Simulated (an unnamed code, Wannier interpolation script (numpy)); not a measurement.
## NbIr: Hall response under strain

How sensitive is the Hall response of NbIr to the lattice?

Method: PBE, plane waves, spinors with spin–orbit coupling; Wannier interpolation on the unnamed code's states.

### 1. Starting point

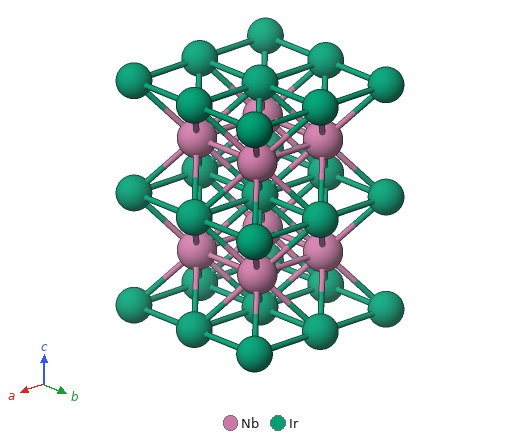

The starting structure, seen from a free direction (niobium pink, iridium teal). 2×2×2 cells are drawn. Some periodic images of atoms are drawn too.

The cell is taken from the Crystallography Open Database. 

### 2. SCF on spinors, the unnamed code

A spin Hall current needs spin–orbit coupling here, so the states are spinors from the start. The run fixes the density and the energy scale for the windows of the Wannier step. A path through the zone is solved too, as a test for the model.

The input, input.yaml:

```yaml
crystal:
  lattice:
    - [2.850347435, 0.0, 0.0]
    - [0.0, 2.850347435, 0.0]
    - [0.0, 0.0, 3.861]
  atoms:
    - { symbol: Nb, position: [0.5, 0.5, 0.5] }
    - { symbol: Ir, position: [0.0, 0.0, 0.0] }
kpoints:
  mp_grid: { grid: [7, 7, 6] }
  band_path:
    path:
      - [0.0, 0.0, 0.0]
      - [0.0, 0.5, 0.0]
      - [0.5, 0.5, 0.0]
      - [0.0, 0.0, 0.0]
      - [0.0, 0.0, 0.5]
      - [0.0, 0.5, 0.5]
    npoints: 15
scf:
  occupations: { method: fermi_dirac, width: 0.05 }
  n_extra_bands: 24
  max_iter: 120
hamiltonian:
  xc: pbe
magnetization:
  noncollinear: true
  spin_orbit: true
output:
  write_bands: true
  eigenvalues: true
checkpoint:
  write: ck
```

Run with:

```sh
dft run input.yaml --threads 4 --pin off --max-ram 9216MiB --backend cpu --events-out ev --progress --plain --runs-dir out
```

Numbers of over 12 decimals in the logs are rounded to 6 here.

Output:

```text
scf.n_extra_bands = 24 over 30 filled bands (N_el = 30.0): the run solves 54 bands
Engine: dft, x86_64-unknown-linux-gnu
Pseudopotentials: kind: paw_fr
Pseudopotential: Nb, paw_fr, valence charge 13, recommended cutoff 420 eV (normal), Nb.paw#standard-fr
Pseudopotential: Ir, paw_fr, valence charge 17, recommended cutoff 420 eV (normal), Ir.paw#standard-fr
Functional definition: PBE
[...]
k-point 0: bands = [... 26 lower, 20.8529, 20.8529, 21.6970, 21.6970, 23.3921, 23.3921, 25.5177, 25.5177, ... 20 higher]
  k-point 1: bands = [... 26 lower, 20.5675, 20.5675, 21.7207, 21.7207, 22.7997, 22.7997, 24.5601, 24.5601, ... 20 higher]
  k-point 2: bands = [... 26 lower, 20.4112, 20.4112, 21.2026, 21.2026, 21.8326, 21.8326, 23.2897, 23.2897, ... 20 higher]
  k-point 39: bands = [... 26 lower, 19.6355, 19.6355, 20.8170, 20.8170, 23.2126, 23.2126, 24.3402, 24.3402, ... 20 higher]
[key lines of the parts left out:]
SCF converged after 9 iterations
Magnetization: |M| = 0.0000 μB,  M = (+0.0000, +0.0000, +0.0000) μB
Free energy (F): -16521.490329 eV
Fermi energy:    21.867061 eV
```

Wall time 4.9 s (4 threads of Intel Xeon Platinum 8375C at 2.90GHz (Ice Lake), shared host); peak memory 0.66 GiB.

This step gave:

- Fermi energy: 21.87 eV

The run, held to time reversal, converged; its Fermi energy lies at 21.87 eV on this program's zero.

### 3. The Wannier set

The dense sums are done on a tight-binding model made from this coarse mesh. The frozen window covers the Fermi energy, where the model has to be best; the outer window reaches high to give the trial orbitals states to project on.

Trial orbitals: Nb 5s, Nb 5p, Nb 4d, Ir 6s, Ir 6p and Ir 5d (36 spinor functions). The windows are counted from the Fermi energy of the run before: outer to 39.7 eV above it, frozen to 3.0 eV.

input.yaml, the sections that differ from step 2:

```yaml
kpoints:
  mp_grid: { grid: [7, 7, 6] }
checkpoint:
  read: ck
output:
  wannier:
    kmesh: [5, 5, 4]
    projections:
      - { species: Nb, l: s, shell: 5 }
      - { species: Nb, l: p, shell: 5 }
      - { species: Nb, l: d, shell: 4 }
      - { species: Ir, l: s, shell: 6 }
      - { species: Ir, l: p, shell: 6 }
      - { species: Ir, l: d, shell: 5 }
    seedname: w
    disentanglement: { window: [13.21, 61.57], frozen_window: [13.21, 24.87] }
# crystal, scf, hamiltonian, magnetization: as in step 2
```

Output:

```text
Nb: the file doesn't list 5p, so it is added from the neutral free atom; the dataset's partial waves leave at most 1.7e-3 of an orbital's norm unspanned inside its sphere
Ir: the file doesn't list 6p, so it is added from the neutral free atom; the dataset's partial waves leave at most 2.8e-2 of an orbital's norm unspanned inside its sphere
[...]
Crystal: 2 atoms, lattice volume = 31.369 Å³
[...]
k-point 0: bands = [... 26 lower, 20.8529, 20.8529, 21.6970, 21.6970, 23.3921, 23.3921, 25.5177, 25.5177, ... 20 higher]
  k-point 1: bands = [... 26 lower, 20.5675, 20.5675, 21.7207, 21.7207, 22.7997, 22.7997, 24.5601, 24.5601, ... 20 higher]
  k-point 2: bands = [... 26 lower, 20.4112, 20.4112, 21.2026, 21.2026, 21.8326, 21.8326, 23.2897, 23.2897, ... 20 higher]
  k-point 39: bands = [... 26 lower, 19.6355, 19.6355, 20.8170, 20.8170, 23.2126, 23.2126, 24.3402, 24.3402, ... 20 higher]
[key lines of the parts left out:]
SCF converged after 3 iterations
Magnetization: |M| = 0.0000 μB,  M = (+0.0000, +0.0000, +0.0000) μB
Free energy (F): -16521.490329 eV
Fermi energy:    21.867053 eV
```

It took 15 s on 4 threads; peak memory 1 GiB.

The run wrote the overlaps, projections and energies for the next step.

### 4. Berry-phase sums

The spin Berry curvature peaks sharply where spin–orbit coupling splits states near the Fermi energy, so the sum is repeated on finer meshes, and a temperature smooths the occupation step.

A script picks the subspace from the projections, lowers the spread by a short descent, and takes spin and orbital operators from the orthonormalised projections. Pairs of states closer than 0.02 eV are damped in the spin and orbital sums (the key broadening serves the optics alone). Meshes are rounded to multiples of the Wannier mesh, and the results are averaged over the point group, which imposes its zeros and equalities. The tops of the windows are set anew from the energies on the Wannier mesh. The key l_leaves_out drops the listed p shells from the orbital operator. 

The input, berry.in:

```
seed = w
model = projections
fermi_energy = 21.86706
temperature = 300
threads = 4
electrons = 14
meshes = 20 20 16  50 50 40  70 70 56
reduce_mesh = true
outer_window = 13.21 60.41
frozen_window = 13.21 24.87
subspace_iterations = 15
spread_steps = 150
start = atomic
l_leaves_out = 2 5  # p shells of the metals
broadening = 0.1
bands_file = bands.tsv
path = 0 0 0  0 0.5 0  0.5 0.5 0  0 0 0  0 0 0.5  0 0.5 0.5
check_window = 1.5
```

Run with:

```sh
python berry.py berry.in
```

Output:

```text
Wannier interpolation of Berry-phase quantities

 bands 86, functions 36, k-points 100 (5 5 4), neighbours 6
 states in the outer window: 64 to 68; frozen: 14 to 22
 subspace: Omega_I = 34.6045 A^2 after 15 iterations; least singular value of the projections 3.62e-02; spread descent 150 steps; share on the trial orbitals 0.9873
 total spread 43.5789 A^2
   n      centre (A)                     spread (A^2)
   1    1.9943    0.8619    1.9306     1.4508
   2    1.9882    1.9877    1.9307     1.4495
   3    1.4259    1.4245    1.0850     1.3888
   4    1.4251    1.4251    2.7763     1.3718
   5    0.8643    0.8498    1.9307     1.4528
   6    0.8569    1.9978    1.9304     1.4494
[...]
sums are averaged over 32 operations of the point group (16 with time reversal)
 Fermi level of the model for 14 electrons at 300 K: 21.8596 eV (-7 meV from the typed one)

 bands on the path within 1.5 eV of the Fermi level: miss against the run's own, r.m.s. 28.7 meV, largest 203 meV (781 levels)
 model ready after 28 s

 anomalous Hall conductivity at the Fermi level (S/cm)
   mesh            T = 0: yz          zx          xy    |  T: yz          zx          xy       seconds   points summed
   20   20   16          0.0         0.0         0.0  |         0.0         0.0         0.0       5.6      6400
   50   50   40          0.0         0.0         0.0  |         0.0         0.0         0.0      10.6     12600
   70   70   56          0.0         0.0         0.0  |         0.0         0.0         0.0      23.2     28800
 mesh 20 20 16: spin Hall z:xy x:yz y:zx     361.5     112.7     101.0; orbital    4194.5    3256.6    2317.5; Nernst   0.000   0.000   0.000
 mesh 50 50 40: spin Hall z:xy x:yz y:zx     181.1     120.7      55.6; orbital    4213.7    3298.3    2231.3; Nernst   0.000   0.000   0.000
 mesh 70 70 56: spin Hall z:xy x:yz y:zx     238.0     118.5      68.1; orbital    4182.1    3299.3    2282.7; Nernst   0.000   0.000   0.000
 largest part removed by the averaging on the shifted mesh 20 20 16 (noise of model and mesh): ahc 159, shc 81, ohc 137

 at the Fermi level, T = 300 K: states below 14.000, density of states 1.659 /eV a cell
[...]
plasma energies xx yy zz (eV):    7.707    7.707    7.546
[...]
spin Hall conductivity ((hbar/e) S/cm); rows current, columns field
   x         0.0        0.0        0.0
             0.0        0.0      118.5
             0.0      -68.1        0.0
   y         0.0        0.0     -118.5
             0.0        0.0        0.0
            68.1        0.0        0.0
   z         0.0      238.0        0.0
          -238.0        0.0        0.0
             0.0        0.0        0.0
 orbital (atom-centred) Hall conductivity ((hbar/e) S/cm); rows current, columns field
   x         0.0        0.0        0.0
             0.0        0.0     3299.3
             0.0    -2282.7        0.0
   y         0.0        0.0    -3299.3
             0.0        0.0        0.0
          2282.7        0.0        0.0
   z         0.0     4182.1        0.0
         -4182.1        0.0        0.0
             0.0        0.0        0.0
[...]
done after 67 s
```

It took 68 s on 4 threads; peak memory 0.47 GiB.

The model follows the run's bands within 1.5 eV of the Fermi energy to 29 meV r.m.s. and 203 meV at worst, inside the 50 and 400 meV that were set as limits.

On the meshes from coarse to fine the spin Hall component z:xy at 300 K reads 362, 181 and 238 (hbar/e) S/cm. The last step changes it by about 24 %, so the sum is not converged.

T = 300 K, mesh [70, 70, 56]. Spin Hall conductivity against shift of the Fermi energy, zero at the neutral filling; values in (hbar/e) S/cm:

| shift of the Fermi energy (eV) | z:xy | x:yz | y:zx |
| --- | --- | --- | --- |
| -1.50 | 253 | 665 | 656 |
| -1.25 | 357 | 435 | 576 |
| -1.00 | 5.5 | 502 | 660 |
| -0.75 | 38 | 370 | 619 |
| -0.50 | 18.3 | 169 | 259 |
| -0.25 | 233 | 255 | 226 |
| 0.00 | 238 | 118 | 68.1 |
| 0.25 | -61.7 | 64.4 | -47.2 |
| 0.50 | 81.8 | 21.7 | -31.5 |
| 0.75 | 121 | 42.4 | 14.1 |
| 1.00 | 114 | 143 | 125 |
| 1.25 | 133 | 290 | 290 |
| 1.50 | 410 | 375 | 387 |

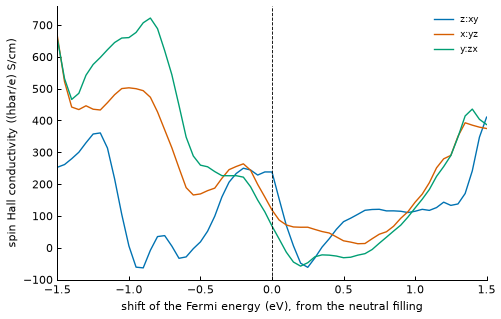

Spin Hall conductivity, plotted against shift of the Fermi energy.

### 5. SCF on spinors, the unnamed code

The cell is changed (axial strain +0.040, counted from the unstrained cell), and the chain is run anew.

The cell differs from the one that the last finished run ended in (a 2.850 → 2.795 Å, b 2.850 → 2.795 Å, c 3.861 → 4.015 Å).

input.yaml, the sections that differ from step 3:

```yaml
crystal:
  lattice:
    - [2.79499561, 0.0, 0.0]
    - [0.0, 2.79499561, 0.0]
    - [0.0, 0.0, 4.01544]
  atoms:
    - { symbol: Nb, position: [0.5, 0.5, 0.5] }
    - { symbol: Ir, position: [0.0, 0.0, 0.0] }
kpoints:
  mp_grid: { grid: [8, 8, 5] }
  band_path:
    path:
      - [0.0, 0.0, 0.0]
      - [0.0, 0.5, 0.0]
      - [0.5, 0.5, 0.0]
      - [0.0, 0.0, 0.0]
      - [0.0, 0.0, 0.5]
      - [0.0, 0.5, 0.5]
    npoints: 15
output:
  write_bands: true
  eigenvalues: true
checkpoint:
  write: ck
# scf, hamiltonian, magnetization: as in step 3
```

Run with:

```sh
dft run input.yaml --threads 4 --pin off --max-ram 9216MiB --backend cpu --events-out ev --progress --plain --runs-dir out
```

Output:

```text
[...]
Crystal: 2 atoms, lattice volume = 31.369 Å³
Basis set: ecut = 420 eV, 617 PW (Γ)
Bands: 54, of which v1, the nominal top of the filled ones, is band 30 counted from 1 (29 counted from 0)
Symmetry: 16 space group operations + 16 with time reversal
[...]
k-points: 45 of 320
Projection manifold: j_resolved (fully-relativistic pseudo-atomic orbitals)
[...]
k-point 0: bands = [... 26 lower, 20.4898, 20.4898, 22.0028, 22.0028, 22.9266, 22.9266, 24.7644, 24.7644, ... 20 higher]
  k-point 1: bands = [... 26 lower, 20.3191, 20.3191, 22.0483, 22.0483, 22.0553, 22.0553, 23.6508, 23.6508, ... 20 higher]
  k-point 2: bands = [... 26 lower, 20.6369, 20.6369, 20.7308, 20.7308, 22.1616, 22.1616, 22.3908, 22.3908, ... 20 higher]
  k-point 44: bands = [... 26 lower, 20.5315, 20.5315, 21.0052, 21.0052, 23.6126, 23.6126, 24.3991, 24.3991, ... 20 higher]
[key lines of the parts left out:]
SCF converged after 8 iterations
Magnetization: |M| = 0.0000 μB,  M = (+0.0000, +0.0000, +0.0000) μB
Free energy (F): -16521.461003 eV
Fermi energy:    21.774197 eV
```

Run time: 5 s. Hardware: 4 threads; peak memory 0.67 GiB.

Read from the output:

```yaml
fermi_energy: 21.77 eV
```

The run, held to time reversal, converged; its Fermi energy lies at 21.77 eV on this program's zero.

### 6. Wannier functions

The Wannier step is made anew for this run.

Trial orbitals: Nb 5s, Nb 5p, Nb 4d, Ir 6s, Ir 6p and Ir 5d (36 spinor functions). The windows are counted from the Fermi energy of the run before: outer to 39.7 eV above it, frozen to 3.0 eV.

input.yaml, the sections that differ from step 5:

```yaml
kpoints:
  mp_grid: { grid: [8, 8, 5] }
checkpoint:
  read: ck
output:
  wannier:
    kmesh: [5, 5, 4]
    projections:
      - { species: Nb, l: s, shell: 5 }
      - { species: Nb, l: p, shell: 5 }
      - { species: Nb, l: d, shell: 4 }
      - { species: Ir, l: s, shell: 6 }
      - { species: Ir, l: p, shell: 6 }
      - { species: Ir, l: d, shell: 5 }
    seedname: w
    disentanglement: { window: [13.17, 61.48], frozen_window: [13.17, 24.77] }
# crystal, scf, hamiltonian, magnetization: as in step 5
```

Output:

```text
[...]
Crystal: 2 atoms, lattice volume = 31.369 Å³
Basis set: ecut = 420 eV, 617 PW (Γ)
Bands: 54, of which v1, the nominal top of the filled ones, is band 30 counted from 1 (29 counted from 0)
Symmetry: 16 space group operations + 16 with time reversal
[...]
k-points: 45 of 320
Projection manifold: j_resolved (fully-relativistic pseudo-atomic orbitals)
[...]
k-point 0: bands = [... 26 lower, 20.4898, 20.4898, 22.0029, 22.0029, 22.9266, 22.9266, 24.7644, 24.7644, ... 20 higher]
  k-point 1: bands = [... 26 lower, 20.3192, 20.3192, 22.0483, 22.0483, 22.0554, 22.0554, 23.6508, 23.6508, ... 20 higher]
  k-point 2: bands = [... 26 lower, 20.6370, 20.6370, 20.7309, 20.7309, 22.1617, 22.1617, 22.3908, 22.3908, ... 20 higher]
  k-point 44: bands = [... 26 lower, 20.5315, 20.5315, 21.0053, 21.0053, 23.6127, 23.6127, 24.3990, 24.3990, ... 20 higher]
[key lines of the parts left out:]
SCF converged after 2 iterations
Magnetization: |M| = 0.0000 μB,  M = (+0.0000, +0.0000, +0.0000) μB
Free energy (F): -16521.461003 eV
Fermi energy:    21.774203 eV
```

The job ended after 15 s (4 threads; peak memory 1 GiB; 49 s of CPU time).

The run wrote the overlaps, projections and energies for the next step.

### 7. Sums over the zone

The script again builds its own model from the overlaps and sums it.

Edit berry.in of step 4 so:

```diff
@@ -2,3 +2,3 @@
 model = projections
-fermi_energy = 21.86706
+fermi_energy = 21.77420
 temperature = 300
@@ -8,4 +8,4 @@
 reduce_mesh = true
-outer_window = 13.21 60.41
-frozen_window = 13.21 24.87
+outer_window = 13.17 61.43
+frozen_window = 13.17 24.77
 subspace_iterations = 15
```

Run with:

```sh
python berry.py berry.in
```

Output:

```text
Wannier interpolation of Berry-phase quantities

 bands 88, functions 36, k-points 100 (5 5 4), neighbours 6
 states in the outer window: 64 to 70; frozen: 14 to 22
 subspace: Omega_I = 33.9444 A^2 after 15 iterations; least singular value of the projections 4.00e-02; spread descent 150 steps; share on the trial orbitals 0.9868
 total spread 42.6566 A^2
   n      centre (A)                     spread (A^2)
   1    0.8229    1.9712    2.0077     1.4096
   2    1.9711    1.9710    2.0078     1.4084
   3    1.3977    1.3977    1.1855     1.3643
   4    1.3977    1.3970    1.1858     1.3617
   5    1.9719    1.9711    2.0078     1.4082
   6    0.8231    1.9717    2.0077     1.4081
[...]
sums are averaged over 32 operations of the point group (16 with time reversal)
 Fermi level of the model for 14 electrons at 300 K: 21.7773 eV (+3 meV from the typed one)

 bands on the path within 1.5 eV of the Fermi level: miss against the run's own, r.m.s. 28.7 meV, largest 180 meV (837 levels)
 model ready after 29 s

 anomalous Hall conductivity at the Fermi level (S/cm)
   mesh            T = 0: yz          zx          xy    |  T: yz          zx          xy       seconds   points summed
   20   20   16          0.0         0.0         0.0  |         0.0         0.0         0.0       5.6      6400
   50   50   40          0.0         0.0         0.0  |         0.0         0.0         0.0      10.5     12600
   70   70   56          0.0         0.0         0.0  |         0.0         0.0         0.0      24.0     28800
 mesh 20 20 16: spin Hall z:xy x:yz y:zx      38.5     366.2     199.8; orbital    3621.4    3355.2    2646.9; Nernst   0.000   0.000   0.000
 mesh 50 50 40: spin Hall z:xy x:yz y:zx      45.6     380.7     207.8; orbital    3628.5    3350.8    2636.6; Nernst   0.000   0.000   0.000
 mesh 70 70 56: spin Hall z:xy x:yz y:zx      48.2     383.0     208.1; orbital    3619.8    3348.3    2646.6; Nernst   0.000   0.000   0.000
 largest part removed by the averaging on the shifted mesh 20 20 16 (noise of model and mesh): ahc 3, shc 24, ohc 51

 at the Fermi level, T = 300 K: states below 14.001, density of states 1.943 /eV a cell
[...]
plasma energies xx yy zz (eV):    8.028    8.028    7.655
[...]
spin Hall conductivity ((hbar/e) S/cm); rows current, columns field
   x         0.0        0.0        0.0
             0.0        0.0      383.0
             0.0     -208.1        0.0
   y         0.0        0.0     -383.0
             0.0        0.0        0.0
           208.1        0.0        0.0
   z         0.0       48.2        0.0
           -48.2        0.0        0.0
             0.0        0.0        0.0
 orbital (atom-centred) Hall conductivity ((hbar/e) S/cm); rows current, columns field
   x         0.0        0.0        0.0
             0.0        0.0     3348.3
             0.0    -2646.6        0.0
   y         0.0        0.0    -3348.3
             0.0        0.0        0.0
          2646.6        0.0        0.0
   z         0.0     3619.8        0.0
         -3619.8        0.0        0.0
             0.0        0.0        0.0
[...]
done after 69 s
```

Elapsed: 69 s, on 4 threads; peak memory 0.44 GiB.

The model follows the run's bands within 1.5 eV of the Fermi energy to 29 meV r.m.s. and 180 meV at worst, inside the 50 and 400 meV that were set as limits.

On the meshes from coarse to fine the spin Hall component z:xy at 300 K reads 38, 46 and 48 (hbar/e) S/cm. The last step changes it by about 5 %.

### 8. The state with spin–orbit coupling, the unnamed code

The cell is changed (volume strain +0.030, counted from the unstrained cell), and the chain is run anew.

The cell differs from the one that the last finished run ended in (a 2.795 → 2.879 Å, b 2.795 → 2.879 Å, c 4.015 → 3.899 Å).

input.yaml, the sections that differ from step 6:

```yaml
crystal:
  lattice:
    - [2.87857053, 0.0, 0.0]
    - [0.0, 2.87857053, 0.0]
    - [0.0, 0.0, 3.89923021]
  atoms:
    - { symbol: Nb, position: [0.5, 0.5, 0.5] }
    - { symbol: Ir, position: [0.0, 0.0, 0.0] }
kpoints:
  mp_grid: { grid: [7, 7, 6] }
  band_path:
    path:
      - [0.0, 0.0, 0.0]
      - [0.0, 0.5, 0.0]
      - [0.5, 0.5, 0.0]
      - [0.0, 0.0, 0.0]
      - [0.0, 0.0, 0.5]
      - [0.0, 0.5, 0.5]
    npoints: 15
output:
  write_bands: true
  eigenvalues: true
checkpoint:
  write: ck
# scf, hamiltonian, magnetization: as in step 6
```

Run with:

```sh
dft run input.yaml --threads 4 --pin off --max-ram 9216MiB --backend cpu --events-out ev --progress --plain --runs-dir out
```

Output:

```text
[...]
Crystal: 2 atoms, lattice volume = 32.310 Å³
Basis set: ecut = 420 eV, 633 PW (Γ)
Bands: 54, of which v1, the nominal top of the filled ones, is band 30 counted from 1 (29 counted from 0)
Symmetry: 16 space group operations + 16 with time reversal
[...]
k-points: 40 of 294
Projection manifold: j_resolved (fully-relativistic pseudo-atomic orbitals)
[...]
k-point 0: bands = [... 26 lower, 20.1457, 20.1457, 20.9476, 20.9476, 22.5774, 22.5774, 24.6299, 24.6299, ... 20 higher]
  k-point 1: bands = [... 26 lower, 19.8795, 19.8795, 20.9676, 20.9676, 22.0015, 22.0015, 23.6963, 23.6963, ... 20 higher]
  k-point 2: bands = [... 26 lower, 19.7163, 19.7163, 20.4519, 20.4519, 21.0732, 21.0732, 22.4893, 22.4893, ... 20 higher]
  k-point 39: bands = [... 26 lower, 18.9680, 18.9680, 20.1080, 20.1080, 22.3854, 22.3854, 23.5124, 23.5124, ... 20 higher]
[key lines of the parts left out:]
SCF converged after 9 iterations
Magnetization: |M| = 0.0000 μB,  M = (+0.0000, +0.0000, +0.0000) μB
Free energy (F): -16521.505988 eV
Fermi energy:    21.121893 eV
```

Elapsed: 5.2 s, on 4 threads; peak memory 0.66 GiB; 19 s of CPU time.

Numbers from this step:

```yaml
fermi_energy: 21.12 eV
```

The run, held to time reversal, converged; its Fermi energy lies at 21.12 eV on this program's zero.

[end of part 1 of 2]

[Logs and program files are shortened in this print: banners, set-up blocks, solver, clock and traceback lines can be left out without a mark of their own.]

[Logs are printed without paths, hosts, clocks, repeated set-up lines and the standing remarks that a program may print on its own settings, such as how far it seeks lower states.]

[Hosts, paths, dates, database ids (printed as entryN), source tags and the programs' standing remarks are cut or masked in the printed files.]

[Where a cell is said to come from a database of computed structures, the database is the Materials Project.]

[Lattice constants of own cells that a recipe calls measured were typed without a cited source.]
